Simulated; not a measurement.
# Al₂H₂ (singlet): correlated methods under varied settings at a displaced geometry (v1)

What do other methods and options give for Al₂H₂ (singlet) at this geometry, and how long do they take?

Method: the settings change from run to run; program: unnamed code, Gaussian basis.

11 further runs of the same task are left out: 3 for a known fault of the program, 8 set aside as unsound or not needed.

### 1 What is computed

The geometry is a PBE0/def2-TZVP stationary point (not a proven minimum) with its atoms shifted at random (size 0.040 Å).

4 atoms, charge 0, spin multiplicity 1.

Atoms are counted from 1 here; the program's logs count them from 0.

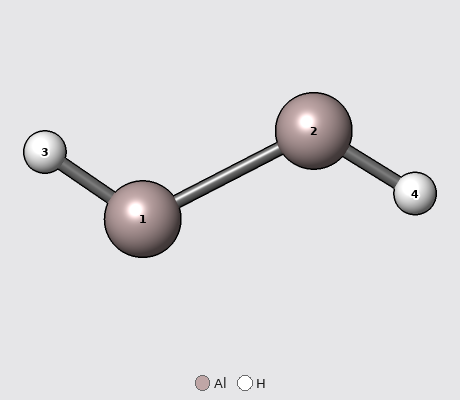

The geometry (aluminium light grey, hydrogen white); atoms are numbered from 1 in the order of the file.

Coordinates:

```
Al    0.00056   -0.14615    1.31516
Al   -0.00028    0.14472   -1.31277
H     0.04769    1.19442    2.23552
H    -0.05509   -1.15619   -2.29970
```

### 2 CCSDT(Q)/B on RHF/6-31G

The input, in.yaml:

```yaml
crystal:
  periodic: [false, false, false]
  atoms:
    - {symbol: Al, position_ang: [0.000555, -0.146147, 1.315164]}
    - {symbol: Al, position_ang: [-0.000278, 0.144719, -1.312767]}
    - {symbol: H, position_ang: [0.047686, 1.194423, 2.235525]}
    - {symbol: H, position_ang: [-0.055091, -1.156188, -2.299705]}
basis:
  gaussian: {orbitals: 6-31G}
magnetization: {spin_polarized: false}
correlation: {method: ccsdt_q_b, electrons: outside_noble_gas}
accuracy: high
output: {forces: true}
```

Started as:

```console
dft run in.yaml --threads 1 --pin off --events-out ev --progress --plain --max-ram 2393MiB
```

The program printed (excerpt; [...] marks lines left out):

```text
Functional definition: HF
  name "HF"
  cite "Fock, Z. Phys. 61, 126 (1930) doi:10.1007/BF01340294"
  parent pbe
[...]
651 factors; integrals over basis functions are off by at most 3.6e-9 eV
[...]
mean field -13193.70481358 eV, -484.8597088846 hartree, gradient 1.7e-8 eV, S^2 0.000000; 1 other end points of the search recorded, 0 dependent functions left out; unrestricted orbitals would lower it
determinant -13193.70481358 eV, -484.8597088846 hartree, with singles and doubles -13196.41176020 eV, -484.9591873383 hartree
determinant -13190.48864915 eV, -484.7415170219 hartree, with singles and doubles -13193.67223264 eV, -484.8585115572 hartree
10 core orbitals not correlated: weight in the atoms' cores, before any rotation towards them, 1.000 or more for the frozen orbitals, at most 0.000 for the correlated occupied ones
reference -13193.70481358 eV, -484.8597088846 hartree; 4, 4 occupied and 16, 16 virtual orbitals, 651 factors
second order -1.83968333 eV of doubles, -0.00000000 eV of singles
cycle   1  -2.34320781 eV  change   -5.0e-1 eV  update   9.7e-2
[...]
cycle  29  -2.80298905 eV  change  -5.2e-10 eV  update  8.8e-10
perturbative correction -0.00624144 eV, -0.0002293686 hartree
[...]
Total energy: -13196.51404406 eV, -484.9629462008 hartree
Atom 0 at     0.000555    -0.146147     1.315164 Å, force    -0.010527    -0.310742    -0.048539 eV/Å
Atom 1 at    -0.000278     0.144719    -1.312767 Å, force     0.009047     0.239911    -0.005497 eV/Å
Atom 2 at     0.047686     1.194423     2.235525 Å, force     0.013374     0.357218     0.335966 eV/Å
Atom 3 at    -0.055091    -1.156188    -2.299705 Å, force    -0.011893    -0.286386    -0.281930 eV/Å
Dipole moment:     0.000945     0.001417    -0.003586 e Å
```

Run time: 11 s. Hardware: 1 thread of Intel Xeon at 2.50GHz, shared host.

From the report: correlation -2.8092 eV; T1 0.031; largest double amplitude 0.26.

### 3 CCSDT/STO-3G

in.yaml, as its differences from that of step 2:

```diff
@@ -8,6 +8,5 @@
 basis:
-  gaussian: {orbitals: 6-31G}
+  gaussian: {orbitals: STO-3G}
 magnetization: {spin_polarized: false}
-correlation: {method: ccsdt_q_b, electrons: outside_noble_gas}
-accuracy: high
-output: {forces: true}
+hamiltonian: {xc: {name: PBE}}
+correlation: {method: ccsdt, electrons: all}
```

The command is unchanged.

The program printed (excerpt; [...] marks lines left out):

```text
Functional definition: PBE
  name "PBE"
  cite "Perdew, Burke & Ernzerhof, Phys. Rev. Lett. 77, 3865 (1996) doi:10.1103/PhysRevLett.77.3865"
  parent pbe
[...]
325 factors; integrals over basis functions are off by at most 2.8e-8 eV
[...]
mean field -13054.27025923 eV, -479.7355835246 hartree, gradient 4.7e-7 eV, S^2 0.000000; 0 other end points of the search recorded, 0 dependent functions left out
reference -13034.01743283 eV, -478.9913058820 hartree; 14, 14 occupied and 6, 6 virtual orbitals, 325 factors
second order -2.37048890 eV of doubles, -0.51760640 eV of singles
cycle   1  -3.17098514 eV  change   -2.9e-1 eV  update   8.6e-2
[...]
cycle  14  -3.60812477 eV  change   -1.2e-6 eV  update   1.3e-6
Total energy: -13037.62555760 eV, -479.1239020216 hartree
```

Run time: 3 s. Hardware: 1 thread of Intel Xeon at 2.50GHz, shared host.

From the report: correlation -3.6081 eV; T1 0.016; largest double amplitude 0.24. The orbitals are Kohn-Sham ones, so correlation energy and T1 don't compare with those on Hartree-Fock orbitals.

### 4 MRCISD+Q(4,6)/6-31G

in.yaml, as its differences from that of step 3:

```diff
@@ -8,5 +8,4 @@
 basis:
-  gaussian: {orbitals: STO-3G}
-magnetization: {spin_polarized: false}
-hamiltonian: {xc: {name: PBE}}
-correlation: {method: ccsdt, electrons: all}
+  gaussian: {orbitals: 6-31G}
+correlation: {method: fic_mrcisd_q, electrons: outside_noble_gas, active_space: {window: {electrons: 4, orbitals: 6}}}
+accuracy: high
```

The command is unchanged.

The program printed (excerpt; [...] marks lines left out):

```text
Functional definition: HF
  name "HF"
  cite "Fock, Z. Phys. 61, 126 (1930) doi:10.1007/BF01340294"
  parent pbe
[...]
651 factors; integrals over basis functions are off by at most 3.6e-9 eV
[...]
mean field -13193.70481358 eV, -484.8597088846 hartree, gradient 1.7e-8 eV, S^2 0.000000; 0 other end points of the search recorded, 0 dependent functions left out; unrestricted orbitals would lower it
reference -13193.70481358 eV, -484.8597088846 hartree; 14, 14 occupied and 16, 16 virtual orbitals, 651 factors
state -13194.93426306 eV, -484.9048903199 hartree
contracted CI cycle   1: correlation 0.00000000 eV, 0.0000000000 hartree, residual 6.63e0 eV
contracted CI cycle   2: correlation -1.37361786 eV, -0.0504795254 hartree, residual 1.51e0 eV
contracted CI cycle   3: correlation -1.46294421 eV, -0.0537622082 hartree, residual 5.82e-1 eV
contracted CI cycle   4: correlation -1.47518678 eV, -0.0542121143 hartree, residual 2.30e-1 eV
[...]
contracted CI cycle  10: correlation -1.50745592 eV, -0.0553979831 hartree, residual 3.94e-4 eV
contracted CI cycle  11: correlation -1.50745592 eV, -0.0553979833 hartree, residual 1.40e-4 eV
contracted CI cycle  12: correlation -1.50745592 eV, -0.0553979833 hartree, residual 4.64e-5 eV
contracted CI cycle  13: correlation -1.50745592 eV, -0.0553979833 hartree, residual 1.63e-5 eV
contracted CI cycle  14: correlation -1.50745592 eV, -0.0553979833 hartree, residual 4.84e-6 eV
state -13194.91985681 eV, -484.9043609000 hartree; corrected -13196.51246323 eV, -484.9628881062 hartree
state -13194.91985681 eV, -484.9043609000 hartree; corrected -13196.51246323 eV, -484.9628881062 hartree
the orbitals are reached from a further start. From the first start the search ends at -13194.93425589 eV, -484.9048900564 hartree
WARN: the results are in doubt because another end's mean lies 0.014 eV lower, and its corrected mean 0.005 eV higher
Total energy: -13196.51246323 eV, -484.9628881062 hartree
In doubt: another end's mean lies 0.014 eV lower, and its corrected mean 0.005 eV higher
```

It took 7.5 s on 1 thread of Intel Xeon at 2.50GHz, shared host.

From the report: 225 determinants; active occupations 1.96, 1.81, 0.15, 0.04, 0.02, 0.01. The program marks this result as in doubt; its last lines say why.

### 5 BCCD(T) on UHF/def2-SVP

in.yaml, as its differences from that of step 4:

```diff
@@ -8,4 +8,5 @@
 basis:
-  gaussian: {orbitals: 6-31G}
-correlation: {method: fic_mrcisd_q, electrons: outside_noble_gas, active_space: {window: {electrons: 4, orbitals: 6}}}
-accuracy: high
+  gaussian: {orbitals: def2-SVP}
+magnetization: {spin_polarized: true, initial_magnetization: 0}
+correlation: {method: bccd_t, electrons: outside_noble_gas}
+scf: {lower_state_search: full}
```

Launched as before.

The program printed (excerpt; [...] marks lines left out):

```text
Functional definition: HF
  name "HF"
  cite "Fock, Z. Phys. 61, 126 (1930) doi:10.1007/BF01340294"
  parent pbe
[...]
422 factors; integrals over basis functions are off by at most 1.1e-3 eV
[...]
mean field -13191.21019133 eV, -484.7680332080 hartree, gradient 2.3e-6 eV, S^2 0.721608; 19 other end points of the search recorded, 0 dependent functions left out
determinant -13191.21019133 eV, -484.7680332080 hartree, with singles and doubles -13194.83543558 eV, -484.9012584767 hartree
determinant -13190.27287156 eV, -484.7335873417 hartree, with singles and doubles -13193.88829858 eV, -484.8664518341 hartree
determinant -13188.78618463 eV, -484.6789526048 hartree, with singles and doubles -13193.36471504 eV, -484.8472104938 hartree
determinant -13188.01107294 eV, -484.6504677757 hartree, with singles and doubles -13191.54762499 eV, -484.7804336661 hartree
determinant -13188.00510686 eV, -484.6502485263 hartree, with singles and doubles -13191.55153583 eV, -484.7805773870 hartree
10 core orbitals not correlated: weight in the atoms' cores, before any rotation towards them, 1.000 or more for the frozen orbitals, at most 0.000 for the correlated occupied ones
reference -13191.21019133 eV, -484.7680332080 hartree; 4, 4 occupied and 32, 32 virtual orbitals, 422 factors
second order -2.54858123 eV of doubles, -0.00000000 eV of singles
cycle   1  -3.72017658 eV  change   -9.5e-2 eV  update   5.9e-2
[...]
cycle  18  -3.70421825 eV  change   -2.6e-6 eV  update   6.9e-6
perturbative correction -0.15534889 eV, -0.0057089662 hartree
Total energy: -13195.06975846 eV, -484.9098696839 hartree
```

Wall time 12 s (1 thread of Intel Xeon at 2.50GHz, shared host).

From the report: ⟨S²⟩ of the determinant 0.722 (pure singlet: 0.00); correlation -3.8596 eV; largest double amplitude 0.22. The determinant is far from a pure spin state, so its energy mixes those of several spin states (harmless only where they are near-degenerate, as at dissociation).

### 6 NEVPT2(6,3)/STO-3G

in.yaml, as its differences from that of step 5:

```diff
@@ -8,5 +8,3 @@
 basis:
-  gaussian: {orbitals: def2-SVP}
-magnetization: {spin_polarized: true, initial_magnetization: 0}
-correlation: {method: bccd_t, electrons: outside_noble_gas}
-scf: {lower_state_search: full}
+  gaussian: {orbitals: STO-3G}
+correlation: {method: sc_nevpt2, electrons: outside_noble_gas, active_space: {window: {electrons: 6, orbitals: 3}}}
```

The command is unchanged.

The program printed:

```text
Functional definition: HF
  name "HF"
  cite "Fock, Z. Phys. 61, 126 (1930) doi:10.1007/BF01340294"
  parent pbe
  exchange = exact_x
  correlation = 0
209 factors; integrals over basis functions are off by at most 1.5e-4 eV
mean field evaluation 1: about -13033.3554 eV, gradient 1.5e1 eV
mean field evaluation 2: about -13033.3654 eV, gradient 1.5e1 eV
mean field evaluation 4: about -13034.6987 eV, gradient 6.3e-1 eV
mean field evaluation 8: about -13034.7008 eV, gradient 2.1e-6 eV
mean field -13034.70079746 eV, -479.0164190693 hartree, gradient 1.0e-6 eV, S^2 0.000000; 0 other end points of the search recorded, 0 dependent functions left out; unrestricted orbitals would lower it
reference -13034.70079746 eV, -479.0164190693 hartree; 14, 14 occupied and 6, 6 virtual orbitals, 209 factors
state -13034.70079746 eV, -479.0164190693 hartree
state -13034.70079746 eV, -479.0164190693 hartree; corrected -13035.99981042 eV, -479.0641569148 hartree
WARN: 3 active orbitals are nearly empty or full. The corrections depend on them more than the energy does, and are more stable in an active space without them
Total energy: -13035.99981042 eV, -479.0641569148 hartree
```

Wall time 0.49 s (1 thread of Intel Xeon at 2.50GHz, shared host).

From the report: 1 determinant; active occupations 2.00, 2.00, 2.00. The report marks this result as in doubt.

### 7 CCSD(T) on UHF/6-31++G**

in.yaml, as its differences from that of step 6:

```diff
@@ -8,3 +8,4 @@
 basis:
-  gaussian: {orbitals: STO-3G}
-correlation: {method: sc_nevpt2, electrons: outside_noble_gas, active_space: {window: {electrons: 6, orbitals: 3}}}
+  gaussian: {orbitals: "6-31++G**"}
+magnetization: {spin_polarized: true, initial_magnetization: 0}
+correlation: {method: ccsd_t, electrons: valence}
```

Same command.

The program printed (excerpt; [...] marks lines left out):

```text
Functional definition: HF
  name "HF"
  cite "Fock, Z. Phys. 61, 126 (1930) doi:10.1007/BF01340294"
  parent pbe
[...]
476 factors; integrals over basis functions are off by at most 9.7e-4 eV
[...]
mean field -13194.85799819 eV, -484.9020876375 hartree, gradient 2.1e-6 eV, S^2 0.717534; 13 other end points of the search recorded, 0 dependent functions left out
determinant -13194.85799819 eV, -484.9020876375 hartree, with singles and doubles -13198.38522979 eV, -485.0317110081 hartree
determinant -13193.88430439 eV, -484.8663050504 hartree, with singles and doubles -13197.41191923 eV, -484.9959425046 hartree
determinant -13192.47117105 eV, -484.8143733581 hartree, with singles and doubles -13196.91442668 eV, -484.9776599906 hartree
determinant -13194.49080639 eV, -484.8885935877 hartree, with singles and doubles -13198.49167814 eV, -485.0356229127 hartree
10 core orbitals not correlated: weight in the atoms' cores, before any rotation towards them, 1.000 or more for the frozen orbitals, at most 0.000 for the correlated occupied ones
reference -13194.85799819 eV, -484.9020876375 hartree; 4, 4 occupied and 44, 44 virtual orbitals, 476 factors
second order -2.48088585 eV of doubles, -0.00000000 eV of singles
cycle   1  -3.51170657 eV  change   -6.3e-2 eV  update   2.3e-2
[...]
cycle  13  -3.55744650 eV  change   -1.3e-7 eV  update   7.1e-6
perturbative correction -0.15550055 eV, -0.0057145398 hartree
Total energy: -13198.57094524 eV, -485.0385359250 hartree
```

It took 12 s on 1 thread of Intel Xeon at 2.50GHz, shared host.

From the report: ⟨S²⟩ of the determinant 0.718 (pure singlet: 0.00); correlation -3.7129 eV; T1 0.097; largest double amplitude 0.17. The determinant is far from a pure spin state, so its energy mixes those of several spin states (harmless only where they are near-degenerate, as at dissociation).

### 8 CCSDT(Q) on UHF/6-31G

in.yaml, as its differences from that of step 7:

```diff
@@ -8,4 +8,5 @@
 basis:
-  gaussian: {orbitals: "6-31++G**"}
+  gaussian: {orbitals: 6-31G}
 magnetization: {spin_polarized: true, initial_magnetization: 0}
-correlation: {method: ccsd_t, electrons: valence}
+correlation: {method: ccsdt_q, electrons: outside_noble_gas}
+scf: {lower_state_search: off}
```

Launched as before.

The program printed (excerpt; [...] marks lines left out):

```text
Functional definition: HF
  name "HF"
  cite "Fock, Z. Phys. 61, 126 (1930) doi:10.1007/BF01340294"
  parent pbe
[...]
612 factors; integrals over basis functions are off by at most 1.9e-7 eV
[...]
mean field -13193.70481355 eV, -484.8597088836 hartree, gradient 1.0e-6 eV, S^2 0.000000; 0 other end points of the search recorded, 0 dependent functions left out
10 core orbitals not correlated: weight in the atoms' cores, before any rotation towards them, 1.000 or more for the frozen orbitals, at most 0.000 for the correlated occupied ones
reference -13193.70481355 eV, -484.8597088836 hartree; 4, 4 occupied and 16, 16 virtual orbitals, 612 factors
second order -1.83968330 eV of doubles, -0.00000000 eV of singles
cycle   1  -2.34320807 eV  change   -5.0e-1 eV  update   9.7e-2
[...]
cycle  17  -2.80298860 eV  change   -1.1e-7 eV  update   4.2e-7
perturbative correction -0.00642760 eV, -0.0002362098 hartree
Total energy: -13196.51422975 eV, -484.9629530247 hartree
Checks for a lower state left out: stability, starts, cluster_reference, orbital_swaps, neighbouring_geometries, increment
```

Run time: 3.4 s. Hardware: 1 thread of Intel Xeon at 2.50GHz, shared host.

From the report: ⟨S²⟩ of the determinant 0.000 (pure singlet: 0.00); correlation -2.8094 eV; T1 0.031; largest double amplitude 0.26.

### 9 CCSD on RHF/cc-pVTZ

in.yaml, as its differences from that of step 8:

```diff
@@ -8,5 +8,4 @@
 basis:
-  gaussian: {orbitals: 6-31G}
-magnetization: {spin_polarized: true, initial_magnetization: 0}
-correlation: {method: ccsdt_q, electrons: outside_noble_gas}
-scf: {lower_state_search: off}
+  gaussian: {orbitals: cc-pVTZ, fitting: {mean_field: def2-universal-jkfit}}
+magnetization: {spin_polarized: false}
+correlation: {method: ccsd, electrons: outside_noble_gas, diis_vectors: 1}
```

Same command.

The program printed (excerpt; [...] marks lines left out):

```text
Functional definition: HF
  name "HF"
  cite "Fock, Z. Phys. 61, 126 (1930) doi:10.1007/BF01340294"
  parent pbe
[...]
292 factors; integrals over basis functions are off by at most 1.2e0 eV
[...]
mean field -13195.67268645 eV, -484.9320268790 hartree, gradient 2.5e-6 eV, S^2 0.000000; 1 other end points of the search recorded, 0 dependent functions left out; unrestricted orbitals would lower it
determinant -13195.67268645 eV, -484.9320268790 hartree, with singles and doubles -13200.61945414 eV, -485.1138172383 hartree
determinant -13192.43489461 eV, -484.8130402234 hartree, with singles and doubles -13197.61258481 eV, -485.0033168288 hartree
10 core orbitals not correlated: weight in the atoms' cores, before any rotation towards them, 1.000 or more for the frozen orbitals, at most 0.000 for the correlated occupied ones
reference -13195.67268645 eV, -484.9320268790 hartree; 4, 4 occupied and 82, 82 virtual orbitals, 292 factors
second order -3.78457098 eV of doubles, -0.00000000 eV of singles
cycle   1  -4.80031322 eV  change   -2.5e-1 eV  update   2.7e-2
[...]
cycle  15  -4.81325587 eV  change   -2.0e-6 eV  update   5.6e-6
Total energy: -13200.48594232 eV, -485.1089107697 hartree
```

Wall time 4.9 s (1 thread of Intel Xeon at 2.50GHz, shared host).

From the report: correlation -4.8133 eV; T1 0.024; largest double amplitude 0.20.

### 10 CCSDT on RHF/6-31++G**

in.yaml, as its differences from that of step 9:

```diff
@@ -8,4 +8,4 @@
 basis:
-  gaussian: {orbitals: cc-pVTZ, fitting: {mean_field: def2-universal-jkfit}}
+  gaussian: {orbitals: "6-31++G**"}
 magnetization: {spin_polarized: false}
-correlation: {method: ccsd, electrons: outside_noble_gas, diis_vectors: 1}
+correlation: {method: ccsdt, electrons: outside_noble_gas}
```

Same command.

The program printed (excerpt; [...] marks lines left out):

```text
Functional definition: HF
  name "HF"
  cite "Fock, Z. Phys. 61, 126 (1930) doi:10.1007/BF01340294"
  parent pbe
[...]
916 factors; integrals over basis functions are off by at most 2.0e-7 eV
[...]
mean field -13194.49080877 eV, -484.8885936752 hartree, gradient 8.1e-6 eV, S^2 0.000000; 1 other end points of the search recorded, 0 dependent functions left out; unrestricted orbitals would lower it
determinant -13194.49080877 eV, -484.8885936752 hartree, with singles and doubles -13198.49053428 eV, -485.0355808764 hartree
determinant -13191.20017431 eV, -484.7676650893 hartree, with singles and doubles -13195.44713628 eV, -484.9237380630 hartree
10 core orbitals not correlated: weight in the atoms' cores, before any rotation towards them, 1.000 or more for the frozen orbitals, at most 0.000 for the correlated occupied ones
reference -13194.49080877 eV, -484.8885936752 hartree; 4, 4 occupied and 44, 44 virtual orbitals, 916 factors
second order -3.01301170 eV of doubles, -0.00000000 eV of singles
cycle   1  -3.62717618 eV  change   -6.1e-1 eV  update   9.9e-2
[...]
cycle  18  -4.16085313 eV  change    9.4e-8 eV  update   4.8e-7
Total energy: -13198.65166190 eV, -485.0415022073 hartree
```

Run time: 19 s. Hardware: 1 thread of Intel Xeon at 2.50GHz, shared host.

From the report: correlation -4.1609 eV; T1 0.028; largest double amplitude 0.22.

### 11 All runs side by side

 † marks a result that the program doubts.

| level | correlated | functions | energy (eV) | time |
| --- | --- | --- | --- | --- |
| CCSDT(Q)/B on RHF/6-31G | outside noble gas | 30 | -13196.5140 | 11 s |
| CCSDT/STO-3G (on PBE orbitals) | all | 20 | -13037.6256 | 3 s |
| MRCISD+Q(4,6)/6-31G † | outside noble gas | 30 | -13196.5125 | 7.5 s |
| BCCD(T) on UHF/def2-SVP | outside noble gas | 46 | -13195.0698 | 12 s |
| NEVPT2(6,3)/STO-3G † | outside noble gas | 20 | -13035.9998 | 0.49 s |
| CCSD(T) on UHF/6-31++G** | valence | 58 | -13198.5709 | 12 s |
| CCSDT(Q) on UHF/6-31G | outside noble gas | 30 | -13196.5142 | 3.4 s |
| CCSD on RHF/cc-pVTZ | outside noble gas | 96 | -13200.4859 | 4.9 s |
| CCSDT on RHF/6-31++G** | outside noble gas | 58 | -13198.6517 | 19 s |

### 12 Outcome

| quantity | value |
| --- | --- |
| runs | 9 |
| quickest | NEVPT2(6,3)/STO-3G †, 0.49 s |
| slowest | CCSDT on RHF/6-31++G**, 19 s |

Total energies in different bases, with other cores or another treatment of relativity can't be set against each other. CCSDT on RHF/6-31++G** took 39 times as long as NEVPT2(6,3)/STO-3G †; the jobs differ in more than the method.
